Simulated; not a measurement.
# Atomic motion in the optical modes of TaCuN₂

TaCuN₂, trigonal, space group R3̄m (No. 166), a = 3.122 Å and c = 17.342 Å. The arrows show how the atoms move in two of the vibrations at the zone centre; half a period later all arrows turn round. Modes computed with PBEsol by linear response (a plane-wave cutoff of 420 eV and 12 × 12 × 12 k-points), at the computed lattice constants.

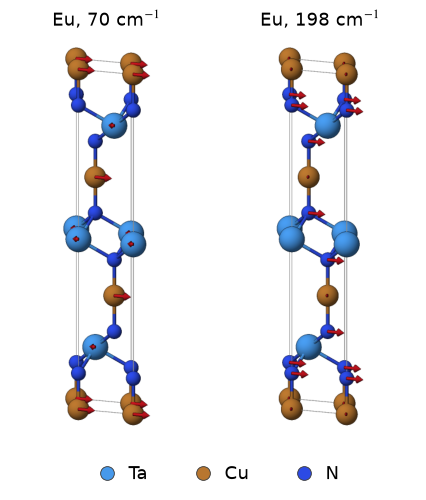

- The Eu mode at 70 cm⁻¹ is twofold, so the motion can also point elsewhere; in it Cu has 73 % of the kinetic energy.
- The Eu mode at 198 cm⁻¹ is twofold, so the motion can also point elsewhere; in it N has 90 % of the kinetic energy.
- The electric field that a polar vibration sets up near the zone centre splits off a longitudinal mode at a higher frequency, which isn't drawn here.

The run (DFPT phonons, PBEsol, TaCuN2, 4 atoms, k-mesh 12×12×12, cutoff 420 eV) took 14 min on 4 threads of Arm Neoverse N1, shared host.
